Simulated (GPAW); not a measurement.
**Cost against accuracy in the optics of GaP**

Settings are changed, step by step, from a base run on GaP.

Method: DFT, LDA, plane-wave PAW (GPAW data sets), scalar-relativistic, RPA, optical limit, in GPAW 26.7.0.

### 1. The starting structure

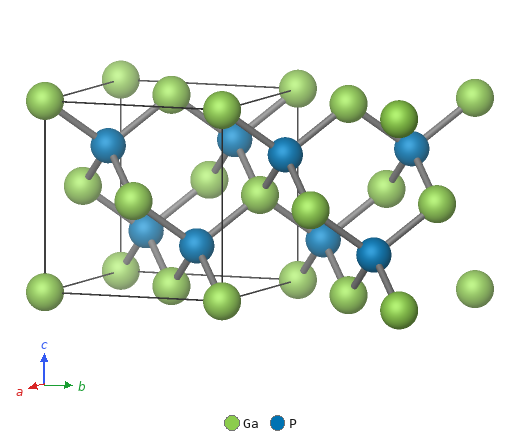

The starting structure, seen slightly off an axis (gallium green, phosphorus blue). 1×2×1 cells are drawn. This picture shows the conventional cell, with its axes. Bonds to atoms that aren't drawn are left out. Some periodic images of atoms are drawn too.

Structure file:

```xyz
2
Lattice="0.0000 2.7252 2.7252 2.7252 0.0000 2.7252 2.7252 2.7252 0.0000" Properties=species:S:1:pos:R:3 pbc="T T T"
Ga    0.0000    0.0000    0.0000
P     4.0879    4.0879    4.0879
```

### 2. Bands for the response

The response needs many more empty bands than the density does.

This step: DFT, LDA, plane-wave PAW (GPAW data sets), scalar-relativistic, bands at fixed density (GPAW 26.7.0).

Contents of nscf.py:

```python
from ase.dft.bandgap import bandgap
from gpaw import GPAW, FermiDirac

calc = GPAW('gs.gpw').fixed_density(kpts={'size': (11, 11, 11), 'gamma': True}, nbands=42, convergence={'bands': 36},
                                    occupations=FermiDirac(0.001), txt='nscf.txt')
print('gap (eV)', bandgap(calc, output=None)[0])
print('direct gap (eV)', bandgap(calc, direct=True, output=None)[0])
print('top band over the Fermi level (eV)', min(calc.get_eigenvalues(kpt=k)[35] for k in range(len(calc.get_ibz_k_points()))) - calc.get_fermi_level())
calc.write('full.gpw', mode='all')
```

The run is started by

```console
OMP_NUM_THREADS=1 python nscf.py
```

Numbers of over 12 decimals in the logs are rounded to 6 here.

Output:

```text
Diagonalizing LCAO Hamiltonian
Converting LCAO to pw mode
convergence criteria:
- Maximum integral of absolute [eigenst]ate change: 4e-08 eV^2 / valence electron
maximum number of iterations: 150

SCF iterations
|iter     |      energy | eigst |  dens |
|iter:   1||             | +3.98 |       |
|iter:   2||             | +2.52 |       |
|iter:   3||             | +1.46 |       |
[...]
|iter:  13||             | -6.76 |       |
|iter:  14||             | -7.38 |       |
|iter:  15||             | -7.92c|       |
SCF steps: 15
  __  _  _
 | _ |_)|_||  |
 |__||  | ||/\| - 26.7.0

Versions:
  Python: 3.12.14
  ASE:    3.29.0
  Numpy:  2.5.5
  Scipy:  1.18.1
  Libxc:  7.0.0

Input parameters:
  mode=PW(ecut=500.0),
  convergence={'bands': 36},
  gpts=array([20, 20, 20]),
  kpts=MonkhorstPack(size=(11, 11, 11), gamma=True),
  maxiter=150,
  nbands=42,
  occupations=Occupations(name='fermi-dirac', width=0.001, fixmagmom=False),
  parallel={},
  xc=XC(name='LDA')

--- standard output ---
gap (eV) 1.472368
direct gap (eV) 1.686403
top band over the Fermi level (eV) 37.924395
```

It took 73 s on 1 thread of Arm Neoverse N1, shared host; peak memory 0.18 GiB.

This step gave:

* gap on the k-mesh: 1.472 eV
* direct gap on the mesh: 1.686 eV

### 3. Dielectric function, RPA

Transitions between filled and empty bands, summed over the zone, give the optical response, so mesh, band count and broadening shape it.

The induced potential is part of this response.

This step: DFT, LDA, plane-wave PAW (GPAW data sets), scalar-relativistic, RPA, optical limit (GPAW 26.7.0).

Contents of df.py:

```python
from gpaw.response.df import DielectricFunction

df = DielectricFunction('full.gpw', frequencies={'type': 'nonlinear', 'domega0': 0.03, 'omega2': 8},
                        ecut=50,
                        eta=0.15,
                        nbands=36,
                        txt='df.txt')
for direction in ['x']:
    df.get_dielectric_function(xc='RPA', direction=direction, filename=f'df_{direction}.csv')
```

The run is started by

```console
OMP_NUM_THREADS=1 python df.py
```

Output:

```text
Using integrator: PointIntegrator
NonLinearFrequencyDescriptor(from 0.000 to 55.235 eV, 478 points)
Nonperiodic BCs:  [False False False]
Using integrator: PointIntegrator
NonLinearFrequencyDescriptor(from 0.000 to 55.235 eV, 478 points)
Nonperiodic BCs:  [False False False]

Calculating chi0 body with:
    Ground state adapter containing:
    Number of spins: 1
    Number of kpoints: 1331
    Number of irreducible kpoints: 56
    Number of completely occupied states: 4
    Number of partially occupied states: 4

    Linear response parametrization:
    q_c: [0.0, 0.0, 0.0]
[...]
Calculating chi0 optical extensions with:
    Ground state adapter containing:
    Number of spins: 1
    Number of kpoints: 1331
    Number of irreducible kpoints: 56
    Number of completely occupied states: 4
    Number of partially occupied states: 4

    Linear response parametrization:
    Number of frequency points: 478
    Planewave cutoff: 50.0
    Number of bands: 36
    Number of planewaves: 27
    Broadening (eta): 0.15
Integrating chi0 head and wings.

Symmetries of q_c:
    Direct symmetries (Uq -> q): 24
    Indirect symmetries (TUq -> q): 24
In total 48 allowed symmetries.

56 groups of equivalent kpoints. 95.792637% reduction.

Integral kind: spectral function wings
```

Wall time 6.9 s (1 thread); peak memory 0.21 GiB.

Read-outs, printed or worked out from the files:

```
electronic dielectric constant ε∞, mean over x, y and z (by symmetry where fewer were run) : 10.44
main peak of Im epsilon, first axis                                                        : 4.348 eV
```

The Im ε, E ∥ x has structure finer than the step of the table below, so its rows give means over 0.5 eV, whole bins alone (the curve runs from 0 to 14.0 eV). Peaks (eV: height): 2.70: 11.6, 4.33: 27.6, 5.22: 17.3.

Values under the direct gap are tails of Lorentzian lines. The Im ε, E ∥ x by photon energy; means over each step:

```csv
photon energy (eV),"Im ε, E ∥ x"
0.5,0.108
1.0,0.274
1.5,0.943
2.0,1.69
2.5,7.08
3.0,9.19
3.5,11.4
4.0,16.5
4.5,19.1
5.0,13.4
5.5,12.3
6.0,7.19
6.5,5.37
7.0,4.85
7.5,3.63
8.0,2.70
8.5,2.31
9.0,1.88
9.5,2.02
10.0,1.48
10.5,1.41
11.0,1.12
11.5,0.897
12.0,0.830
12.5,0.649
13.0,0.604
13.5,0.519
```

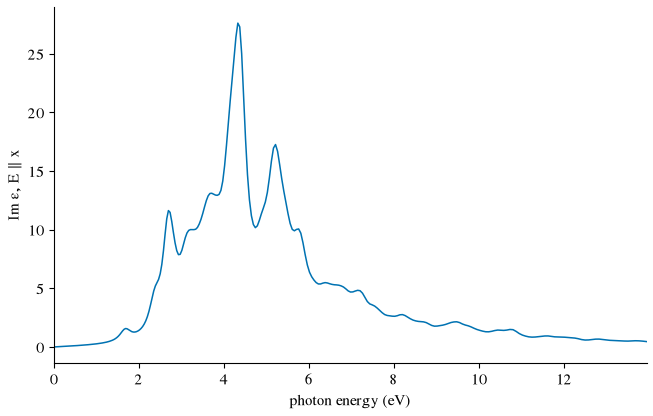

Im ε, E ∥ x, plotted against photon energy.

### 4. Scissors of 0.4 eV

The gap is opened by hand; the transitions move up and the static response falls.

Changes to df.py since step 3:

```diff
@@ -6,2 +6,3 @@
                         nbands=36,
+                        eshift=0.4,
                         txt='df.txt')
```

The run is started by

```console
OMP_NUM_THREADS=1 python df.py
```

Output:

```text
Using integrator: PointIntegrator
NonLinearFrequencyDescriptor(from 0.000 to 55.235 eV, 478 points)
Nonperiodic BCs:  [False False False]
Using integrator: PointIntegrator
NonLinearFrequencyDescriptor(from 0.000 to 55.235 eV, 478 points)
Nonperiodic BCs:  [False False False]

Calculating chi0 body with:
    Ground state adapter containing:
    Number of spins: 1
    Number of kpoints: 1331
    Number of irreducible kpoints: 56
    Number of completely occupied states: 4
    Number of partially occupied states: 4

    Linear response parametrization:
    q_c: [0.0, 0.0, 0.0]
[...]
Calculating chi0 optical extensions with:
    Ground state adapter containing:
    Number of spins: 1
    Number of kpoints: 1331
    Number of irreducible kpoints: 56
    Number of completely occupied states: 4
    Number of partially occupied states: 4

    Linear response parametrization:
    Number of frequency points: 478
    Planewave cutoff: 50.0
    Number of bands: 36
    Number of planewaves: 27
    Broadening (eta): 0.15
Integrating chi0 head and wings.

Symmetries of q_c:
    Direct symmetries (Uq -> q): 24
    Indirect symmetries (TUq -> q): 24
In total 48 allowed symmetries.

56 groups of equivalent kpoints. 95.792637% reduction.

Integral kind: spectral function wings
```

It took 6.8 s on 1 thread; peak memory 0.21 GiB.

Numbers from this step:

| Item | Value |
| --- | --- |
| electronic dielectric constant ε∞, mean over x, y and z (by symmetry where fewer were run) | 9.615 |
| main peak of Im epsilon, first axis | 4.746 eV |

The Im ε has structure finer than the step of the table below, so its rows give means over 1 eV, whole bins alone (the curve runs from 0 to 14.0 eV). Peaks (eV: height): base run 2.7: 11.6, 4.3: 27.6, 5.2: 17.3; scissors of 0.4 eV 3.1: 11.6, 4.7: 27.7, 5.6: 17.3.

The runs together. Table of Im ε by photon energy; means over each step:

```csv
photon energy (eV),base run,scissors of 0.4 eV
1,0.318,0.180
2,2.37,1.04
3,9.52,7.04
4,17.7,12.2
5,13.5,17.0
6,7.54,11.4
7,4.75,5.25
8,2.78,3.49
9,2.00,2.24
10,1.58,1.85
11,1.14,1.34
12,0.815,0.886
13,0.587,0.668
```

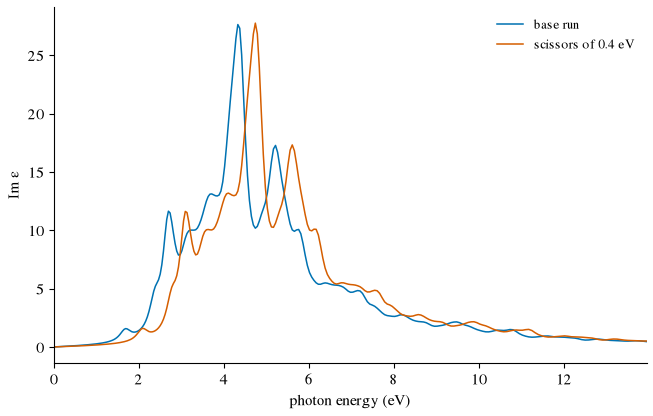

Im ε, plotted against photon energy.

ε∞ goes from 10.4 to 9.61 and the main peak goes from 4.35 to 4.75 eV, at about the same cost with the bands' step included (this step alone took 6.8 s, against 6.9 s).

### 5. Scissors of 0.8 eV

A scissors shift moves all empty bands up rigidly, as a cheap stand-in for the quasiparticle correction.

Changes to df.py since step 4:

```diff
@@ -6,3 +6,3 @@
                         nbands=36,
-                        eshift=0.4,
+                        eshift=0.8,
                         txt='df.txt')
```

The run is started by

```console
OMP_NUM_THREADS=1 python df.py
```

Output:

```text
Using integrator: PointIntegrator
NonLinearFrequencyDescriptor(from 0.000 to 55.235 eV, 478 points)
Nonperiodic BCs:  [False False False]
Using integrator: PointIntegrator
NonLinearFrequencyDescriptor(from 0.000 to 55.235 eV, 478 points)
Nonperiodic BCs:  [False False False]

Calculating chi0 body with:
    Ground state adapter containing:
    Number of spins: 1
    Number of kpoints: 1331
    Number of irreducible kpoints: 56
    Number of completely occupied states: 4
    Number of partially occupied states: 4

    Linear response parametrization:
    q_c: [0.0, 0.0, 0.0]
[...]
Calculating chi0 optical extensions with:
    Ground state adapter containing:
    Number of spins: 1
    Number of kpoints: 1331
    Number of irreducible kpoints: 56
    Number of completely occupied states: 4
    Number of partially occupied states: 4

    Linear response parametrization:
    Number of frequency points: 478
    Planewave cutoff: 50.0
    Number of bands: 36
    Number of planewaves: 27
    Broadening (eta): 0.15
Integrating chi0 head and wings.

Symmetries of q_c:
    Direct symmetries (Uq -> q): 24
    Indirect symmetries (TUq -> q): 24
In total 48 allowed symmetries.

56 groups of equivalent kpoints. 95.792637% reduction.

Integral kind: spectral function wings
```

The job ended after 6.8 s (1 thread; peak memory 0.21 GiB).

Read-outs, printed or worked out from the files:

| Quantity | Value |
| --- | --- |
| electronic dielectric constant ε∞, mean over x, y and z (by symmetry where fewer were run) | 8.935 |
| main peak of Im epsilon, first axis | 5.149 eV |

The Im ε has structure finer than the step of the table below, so its rows give means over 1 eV, whole bins alone (the curve runs from 0 to 14.0 eV). Peaks (eV: height): base run 2.7: 11.6, 4.3: 27.6, 5.2: 17.3; scissors of 0.8 eV 3.5: 11.7, 5.2: 27.6, 6.0: 17.3.

The runs together. Table of Im ε by photon energy; means over each step:

```
photon energy (eV)  base run  scissors of 0.8 eV
                 1     0.318               0.124
                 2      2.37               0.583
                 3      9.52                3.92
                 4      17.7                10.3
                 5      13.5                18.0
                 6      7.54                12.9
                 7      4.75                6.57
                 8      2.78                4.40
                 9      2.00                2.58
                10      1.58                1.99
                11      1.14                1.49
                12     0.815                1.05
                13     0.587               0.765
```

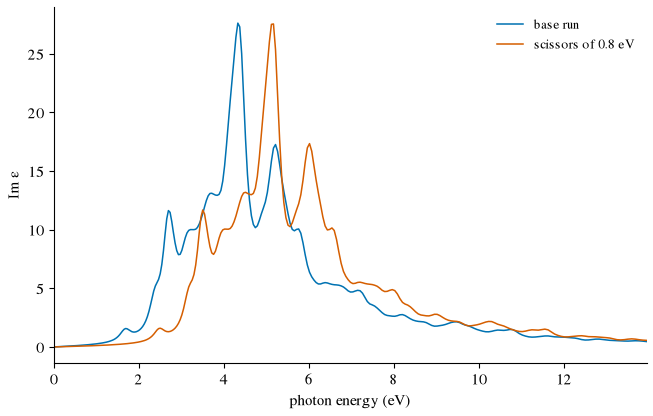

Im ε, plotted against photon energy.

ε∞ goes from 10.4 to 8.93 and the main peak goes from 4.35 to 5.15 eV, at about the same cost with the bands' step included (this step alone took 6.8 s, against 6.9 s).

### 6. Scissors of 1.2 eV

Changes to df.py since step 5:

```diff
@@ -6,3 +6,3 @@
                         nbands=36,
-                        eshift=0.8,
+                        eshift=1.2,
                         txt='df.txt')
```

The run is started by

```console
OMP_NUM_THREADS=1 python df.py
```

Output:

```text
Using integrator: PointIntegrator
NonLinearFrequencyDescriptor(from 0.000 to 55.235 eV, 478 points)
Nonperiodic BCs:  [False False False]
Using integrator: PointIntegrator
NonLinearFrequencyDescriptor(from 0.000 to 55.235 eV, 478 points)
Nonperiodic BCs:  [False False False]

Calculating chi0 body with:
    Ground state adapter containing:
    Number of spins: 1
    Number of kpoints: 1331
    Number of irreducible kpoints: 56
    Number of completely occupied states: 4
    Number of partially occupied states: 4

    Linear response parametrization:
    q_c: [0.0, 0.0, 0.0]
[...]
Calculating chi0 optical extensions with:
    Ground state adapter containing:
    Number of spins: 1
    Number of kpoints: 1331
    Number of irreducible kpoints: 56
    Number of completely occupied states: 4
    Number of partially occupied states: 4

    Linear response parametrization:
    Number of frequency points: 478
    Planewave cutoff: 50.0
    Number of bands: 36
    Number of planewaves: 27
    Broadening (eta): 0.15
Integrating chi0 head and wings.

Symmetries of q_c:
    Direct symmetries (Uq -> q): 24
    Indirect symmetries (TUq -> q): 24
In total 48 allowed symmetries.

56 groups of equivalent kpoints. 95.792637% reduction.

Integral kind: spectral function wings
```

It took 7.1 s on 1 thread; peak memory 0.21 GiB.

This step gave:

```
electronic dielectric constant ε∞, mean over x, y and z (by symmetry where fewer were run) : 8.362
main peak of Im epsilon, first axis                                                        : 5.548 eV
```

The Im ε has structure finer than the step of the table below, so its rows give means over 1 eV, whole bins alone (the curve runs from 0 to 14.0 eV). Peaks (eV: height): base run 2.7: 11.6, 4.3: 27.6, 5.2: 17.3; scissors of 1.2 eV 3.9: 11.6, 5.6: 27.7, 6.4: 17.2.

The runs together. Table of Im ε by photon energy; means over each step:

```
photon energy (eV)  base run  scissors of 1.2 eV
                 1     0.318              0.0911
                 2      2.37               0.279
                 3      9.52                1.51
                 4      17.7                8.50
                 5      13.5                14.8
                 6      7.54                15.8
                 7      4.75                9.28
                 8      2.78                5.13
                 9      2.00                3.12
                10      1.58                2.10
                11      1.14                1.76
                12     0.815                1.27
                13     0.587               0.880
```

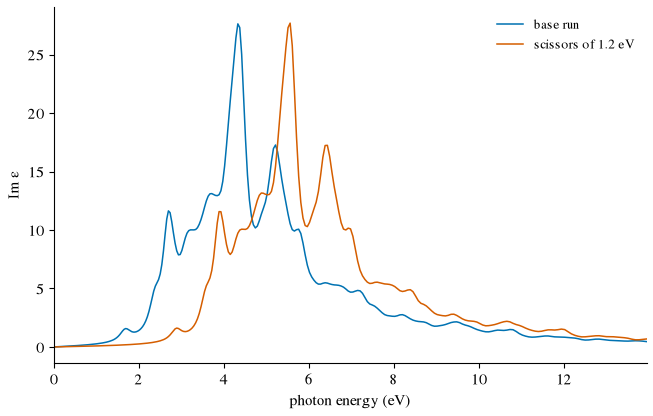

Im ε, plotted against photon energy.

ε∞ goes from 10.4 to 8.36 and the main peak goes from 4.35 to 5.55 eV, at about the same cost with the bands' step included (this step alone took 7.1 s, against 6.9 s).

### 7. Scissors of 1.6 eV

Changes to df.py since step 6:

```diff
@@ -6,3 +6,3 @@
                         nbands=36,
-                        eshift=1.2,
+                        eshift=1.6,
                         txt='df.txt')
```

The run is started by

```console
OMP_NUM_THREADS=1 python df.py
```

Output:

```text
Using integrator: PointIntegrator
NonLinearFrequencyDescriptor(from 0.000 to 55.235 eV, 478 points)
Nonperiodic BCs:  [False False False]
Using integrator: PointIntegrator
NonLinearFrequencyDescriptor(from 0.000 to 55.235 eV, 478 points)
Nonperiodic BCs:  [False False False]

Calculating chi0 body with:
    Ground state adapter containing:
    Number of spins: 1
    Number of kpoints: 1331
    Number of irreducible kpoints: 56
    Number of completely occupied states: 4
    Number of partially occupied states: 4

    Linear response parametrization:
    q_c: [0.0, 0.0, 0.0]
[...]
Calculating chi0 optical extensions with:
    Ground state adapter containing:
    Number of spins: 1
    Number of kpoints: 1331
    Number of irreducible kpoints: 56
    Number of completely occupied states: 4
    Number of partially occupied states: 4

    Linear response parametrization:
    Number of frequency points: 478
    Planewave cutoff: 50.0
    Number of bands: 36
    Number of planewaves: 27
    Broadening (eta): 0.15
Integrating chi0 head and wings.

Symmetries of q_c:
    Direct symmetries (Uq -> q): 24
    Indirect symmetries (TUq -> q): 24
In total 48 allowed symmetries.

56 groups of equivalent kpoints. 95.792637% reduction.

Integral kind: spectral function wings
```

Elapsed: 7 s, on 1 thread; peak memory 0.21 GiB.

Numbers from this step:

- electronic dielectric constant ε∞, mean over x, y and z (by symmetry where fewer were run): 7.873
- main peak of Im epsilon, first axis: 5.949 eV

(Part 1 of 2 ends here.)

[Machine, clock and banner lines and Python warnings are left out of the logs.]

[Logs are printed without paths, hosts, clocks, repeated set-up lines and the standing remarks that a program may print on its own settings, such as how far it seeks lower states.]

[Hosts, paths, dates, database ids (printed as entryN), source tags and the programs' standing remarks are cut or masked in the printed files.]
